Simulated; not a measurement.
**The energy per atom of Ge (diamond)**

Wanted: Ge (diamond) at rest, in the settings of the defect cells.

Program: an electronic-structure code. Level of theory: plane-wave PAW DFT, r2SCAN; relaxation of a reference phase for chemical potentials; PAW set soft_1. Results are calculated unless marked as measured.

## (1) Set-up

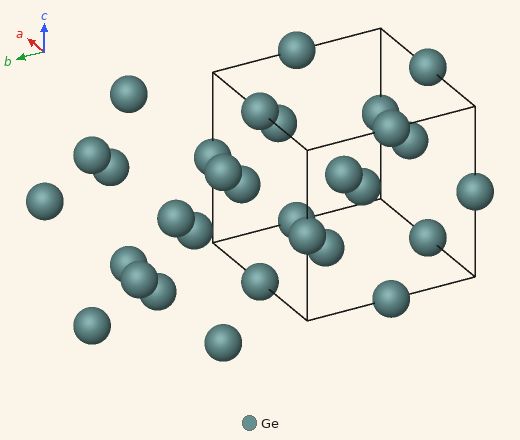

The cell as given, from a free direction (germanium teal). 1×2×1 cells are drawn. This picture shows the conventional cell, with its axes. Some periodic images of atoms are drawn too.

## (2) Reference phase

Cell and atoms are relaxed together, until forces and stress fall under their thresholds.

r2scan/input.yaml

```yaml
crystal:
  lattice:
    - [0.0, 2.828675, 2.828675]
    - [2.828675, 0.0, 2.828675]
    - [2.828675, 2.828675, 0.0]
  atoms:
    - { symbol: Ge, position: [0.0, 0.0, 0.0] }
    - { symbol: Ge, position: [0.25, 0.25, 0.25] }
basis:
  ecutwfc: 500
  xc_grid: 2
hamiltonian:
  xc: r2scan
  pseudopotentials: { kind: paw, paw: { folder: soft_1 } }
kpoints:
  mp_grid: { grid: [12, 12, 12] }
scf:
  occupations: { method: fermi_dirac, width: 0.05 }
  max_iter: 150
output:
  forces: true
  stress: true
relax:
  f_tol: 0.01
  max_steps: 60
  cell: {}
checkpoint:
  write: "../r2scan.run"
  compress: false
  write_wavefunctions: false
  write_every: 100000
```

Started as:

```
$ dft run input.yaml --threads 2 --pin off --max-ram 7536MiB --backend cpu --events-out ev --progress --plain --runs-dir out
```

Numbers of over 12 decimals in the logs are rounded to 6 here.

Output:

```text
[... repeated set-up lines and file paths are left out, and long positions are rounded to six places ...]
Engine: dft, aarch64-unknown-linux-gnu
Pseudopotentials: kind: paw
Pseudopotential: Ge, paw, valence charge 14, recommended cutoff 500 eV (meta_gga), soft_1/Ge.paw
Functional definition: r2SCAN
  parameter k0 = 0.174
  parameter k1 = 0.065
  parameter a1 = 4.9479
  exchange = r2scan_x(k0 = k0, k1 = k1, a1 = a1)
  correlation = r2scan_c
Crystal: 2 atoms, lattice volume = 45.267 Å³
Basis set: ecut = 500 eV, 1139 PW (Γ), exchange–correlation on 60×60×60 points (8 copies of the dense FFT grid, shifted against one another)
Bands: 18, of which v1, the nominal top of the filled ones, is band 14 counted from 1 (13 counted from 0)
Symmetry: 48 space group operations
Space group: Fd-3m (ITA 227), of the structure as read, at distance tolerance 3.6e-5 Å
k-points: 72 of 1728
Non-local potential: Ge, projectors of the file, l = 0: 2, l = 1: 2, l = 2: 3, l = 3: 1
PAW form: soft (Blöchl's): semilocal exchange-correlation on the pseudo side does not see the compensation charge
PAW frozen core: Ge, regenerated for the run's functional (the file was generated under x = pbe(κ = 0.804, μ = 0.219515), c = pbe(β = 0.066725))
PAW one-centre angular grid: Ge, 590 points (default); XC on 160 Gauss nodes
Initial density: superposition of atomic densities (chi_scale 0.1, normalization cell)
Initial wavefunctions: pseudopotential atomic-orbital guess
Functional: x = r2scan, c = r2scan; τ floored in thin density (d = 2e-4 eV/Å³)
iter 1 solved again at ethr=1.71e-3 eV; its pass at ethr=3.10e-3 eV (dr2=4.79e-1 eV) is discarded
SCF iter   1: F=—  HF=-8605.758526 eV  |F-HF|=—  |Δ(HF+E_count)|=         —  Δρ=3.76e-2  dr2=4.82e-1  dr2_τ=4.65e-3  ethr=1.71e-3  ⟨swp⟩=1.0  Hψ=7962  notcnv=0
preconditioner: auto → none  [insulator: Δε(μ)=0.168 eV  Ē_g=24.348 eV  σ=0.050 eV  W_gap=0.64  n_scr=14 (ndim 8)  ℏωp=29.2 eV  f_vac=0.000  D(μ)=0.01/eV (n_scr^D=0)  ε∞_Penn≈2.4]
SCF iter   2: F=—  HF=-8605.800026 eV  |F-HF|=—  |Δ(HF+E_count)|=   4.15e-2  Δρ=1.91e-2  dr2=1.03e-1  dr2_τ=6.82e-4  ethr=1.71e-3  ⟨swp⟩=2.1  Hψ=1592  notcnv=0
SCF iter   3: F=—  HF=-8605.831415 eV  |F-HF|=—  |Δ(HF+E_count)|=   3.14e-2  Δρ=3.01e-3  dr2=1.71e-3  dr2_τ=3.42e-5  ethr=3.67e-4  ⟨swp⟩=3.2  Hψ=2603  notcnv=0
SCF iter   4: F=—  HF=-8605.829690 eV  |F-HF|=—  |Δ(HF+E_count)|=   1.73e-3  Δρ=6.44e-4  dr2=7.11e-5  dr2_τ=9.87e-7  ethr=6.09e-6  ⟨swp⟩=2.0  Hψ=2526  notcnv=0
SCF iter   5: F=—  HF=-8605.829722 eV  |F-HF|=—  |Δ(HF+E_count)|=   3.23e-5  Δρ=1.28e-4  dr2=2.99e-6  dr2_τ=5.36e-8  ethr=2.54e-7  ⟨swp⟩=2.0  Hψ=2305  notcnv=0
SCF iter   6: F=-8605.829723 eV  HF=-8605.829723 eV  |F-HF|=4.26e-9  |Δ(HF+E_count)|=   1.01e-6  Δρ=3.71e-6  dr2=1.34e-9  dr2_τ=8.26e-11  ethr=3.57e-10  ⟨swp⟩=3.0  Hψ=5186  notcnv=0
SCF 1 converged in 6 iterations: F = -8605.829723 eV  dr2 = 1.34e-9
  greatest PAW one-centre occupation: 0.998 electrons in one spin orbital (limit 2), on the Ge atom at site 1 (counted from 0), in its partial waves of l = 2
relax step   1: F+E_penalty+E_count = -8605.82972291 eV  Δ(F+E_penalty+E_count) = +0.000e0 eV  max|allowed force component| = 1.388e-17 eV/Å  Δτ_max = 0.0000 Å  P = +0.620 GPa  Ω = 45.267 Å³  (6 SCF iters, dr2 threshold 1.00e-7 eV, accepted)
[... the SCF cycles and remarks between the steps are left out from here to the last step ...]
relax step   2: F+E_penalty+E_count = -8605.83040130 eV  Δ(F+E_penalty+E_count) = -6.784e-4 eV  max|allowed force component| = 3.701e-17 eV/Å  Δτ_max = 0.0000 Å  P = +0.085 GPa  Ω = 45.599 Å³  energy of the carried Pulay correction = -4.904e-5 eV  (4 SCF iters, dr2 threshold 2.00e-7 eV, accepted)
relax step   3: F+E_penalty+E_count = -8605.83040777 eV  Δ(F+E_penalty+E_count) = -6.471e-6 eV  max|allowed force component| = 1.793e-17 eV/Å  Δτ_max = 0.0000 Å  P = +0.001 GPa  Ω = 45.652 Å³  energy of the carried Pulay correction = -5.686e-5 eV  (4 SCF iters, dr2 threshold 1.81e-8 eV, accepted)
Initial wavefunctions: pseudopotential atomic-orbital guess (no wavefunctions were taken with the density)
iter 1 solved again at ethr=7.25e-8 eV; its pass at ethr=3.10e-3 eV (dr2=2.03e-5 eV) is discarded
SCF iter   1: F=—  HF=-8605.830458 eV  |F-HF|=—  |Δ(HF+E_count)|=         —  Δρ=8.27e-6  dr2=3.59e-9  dr2_τ=4.63e-9  ethr=7.25e-8  ⟨swp⟩=2.7  Hψ=9170  notcnv=0
eigensolver tolerance schedule: the retry pair's looser diagonalisation over-reported the residual by 5664.23 of it (diagonalisation noise at 0.15 of the residual, at the tolerance the schedule requests for it); [...]
SCF iter   2: F=—  HF=-8605.830462 eV  |F-HF|=—  |Δ(HF+E_count)|=   3.53e-6  Δρ=4.67e-6  dr2=1.74e-9  dr2_τ=1.30e-9  ethr=1.28e-11  ⟨swp⟩=3.4  Hψ=2951  notcnv=0
SCF iter   3: F=—  HF=-8605.830462 eV  |F-HF|=—  |Δ(HF+E_count)|=   2.36e-8  Δρ=1.53e-6  dr2=8.52e-11  dr2_τ=1.60e-10  ethr=6.23e-12  ⟨swp⟩=2.4  Hψ=2199  notcnv=0
SCF iter   4: F=-8605.830462 eV  HF=-8605.830462 eV  |F-HF|=4.18e-11  |Δ(HF+E_count)|=   3.62e-9  Δρ=2.05e-7  dr2=5.98e-12  dr2_τ=1.44e-12  ethr=1.00e-12  ⟨swp⟩=5.9  Hψ=5656  notcnv=0
SCF 4 converged in 4 iterations: F = -8605.830462 eV  dr2 = 5.98e-12
relax step   4: F+E_penalty+E_count = -8605.83046169 eV  Δ(F+E_penalty+E_count) = -5.392e-5 eV  max|allowed force component| = 4.163e-17 eV/Å  Δτ_max = 0.0000 Å  P = +0.002 GPa  Ω = 45.652 Å³  stress off target by 2.05e-3 GPa  SCF on the basis re-selected at this cell (its energy is not comparable with the rows above)  (4 SCF iters)
basis re-selected at this cell: Δ(F+E_penalty+E_count) = -5.392e-5 eV, ΔP = +0.001 GPa vs the last step (what re-selecting the basis moved, of the pressure what is left beyond the Pulay correction that the steps carried, after the strain that the cell walked [...]
SCF converged after 4 iterations
Free energy (F): -8605.830462 eV
Harris-Foulkes:  -8605.830462 eV  (|F-HF|=4.18e-11)
Internal energy: -8605.830409 eV  (E = F + TS)
E sigma→0 (E₀):  -8605.830435 eV
Entropy (-TS):   -0.000053 eV (-0.026 meV/atom)
Fermi energy:    8.428547 eV
--- Per-component energies (eV) ---
  E_band       = -321.578921
  E_kinetic    = 184.840745
  E_local      = -4514.279086  (includes V_loc(G=0)·N_el)
  E_nonlocal   = 436.659911
  E_hartree    = 2153.236833
  E_xc         = -131.730281
  E_vxc        = -136.642005  (∫ρ·V_xc dr)
  E_paw        = -4052.617716  (= ΣΔE_a)
  E_vpaw       = -605.790172  (= ΣTr[D̂ρ^β])
  E_aug_tail   = -0.000009  (compensation charges beyond the density's cutoff)
  E_vtau       = 7.157959  (kinetic-family band-sum trace: ∫τ·v_τ [+ j·A + Jᵃ·Aᵃ] dr)
  E_ewald      = -2679.769286
  E_core_change = -2.171521  (= ΣΔE_core)
  E_smearing   = -0.000053  (= −TS)
  E_closure    = -0.000000  (closes the sum)
  Σ components = -8605.830462   (vs F -8605.830462, Δ=0.00e0)
--- Forces (eV/Å), atoms counted from 1 ---
  atom   1  Ge     0.00000000     0.00000000    -0.00000000
  atom   2  Ge     0.00000000    -0.00000000     0.00000000
  max |Σ_I F_I| component: 8.33e-17 eV/Å
--- Stress (GPa, compression-positive) ---
        0.002046      -0.000000      -0.000000
       -0.000000       0.002046       0.000000
       -0.000000      -0.000000       0.002046
  P = ⅓ Tr σ = 0.0020 GPa (0.020 kbar)
--- Relaxed structure (3 steps of the walk, 3 accepted, 1 SCFs on fresh bases) ---
  F+E_penalty+E_count = -8605.83046169 eV   max|allowed force component| = 4.163e-17 eV/Å   (the final SCF, on the basis selected at the relaxed cell)
  cell:  # Å, volume = 45.6524 Å³
    - [0, 2.836685, 2.836685]
    - [2.836685, 0, 2.836685]
    - [2.836685, 2.836685, 0]
  atoms:
    - { symbol: Ge, position: [0, 0, 0] }
    - { symbol: Ge, position: [0.25, 0.25, 0.25] }
```

Run time: 12 s. Hardware: 2 threads of Arm Neoverse V2, shared host; peak memory 0.36 GiB.

Relaxation path:

| step | energy less that of the first step (eV) | largest force component (eV/Å) | pressure (GPa) | volume (Å³) |
| --- | --- | --- | --- | --- |
| 1 | 0.0000 | 0.0000 | 0.62 | 45.27 |
| 2 | -0.0007 | 0.0000 | 0.09 | 45.60 |
| 3 | -0.0007 | 0.0000 | 0.00 | 45.65 |
| 4* | -0.0007 | 0.0000 | 0.00 | 45.65 |

Relaxation steps marked * repeat the geometry before them on a plane-wave basis chosen anew for their cell, so energy and pressure can jump there.

Forces are held to the 48 operations that the run works with; a distortion that breaks them can't arise in this run.

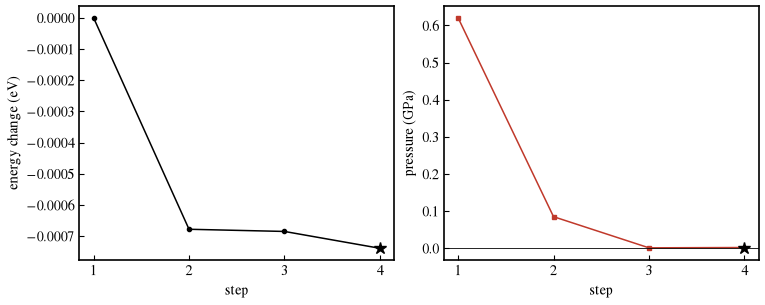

Energy and pressure along the relaxation. Stars mark steps on a basis chosen anew.

| conventional cell, symmetrised | before | after | change |
| --- | --- | --- | --- |
| a (Å) | 5.657 | 5.673 | +0.3 % |
| b (Å) | 5.657 | 5.673 | +0.3 % |
| c (Å) | 5.657 | 5.673 | +0.3 % |
| volume (Å³/atom) | 22.63 | 22.83 | +0.9 % |

Final coordinates:

```xyz
2
Lattice="0.0000 2.8367 2.8367 2.8367 0.0000 2.8367 2.8367 2.8367 0.0000" Properties=species:S:1:pos:R:3 pbc="T T T"
Ge    0.0000    0.0000    0.0000
Ge    1.4183    1.4183    1.4183
```

This step gave:

```yaml
energy_per_atom_on_the_program_s_zero: -4302.9152 eV
```

The relaxation ends with a pressure of 0.00 GPa.

## (3) What came out

| Quantity | Value |
| --- | --- |
| volume per atom, start and end | 22.63 and 22.83 Å³ |
| cell vectors at the end, lengths | 4.012, 4.012, 4.012 Å |

In words: The cell grew by 0.9 % in volume. The energy per atom is on the program's own zero and has a meaning only in differences between runs alike.

[Logs are printed without paths, hosts, clocks, repeated set-up lines and the standing remarks that a program may print on its own settings, such as how far it seeks lower states.]

[Elemental Th, Pa, Ac and Ra were run at their measured lattice, without relaxation.]

[Hosts, paths, dates, database ids (printed as entryN), source tags and the programs' standing remarks are cut or masked in the printed files.]
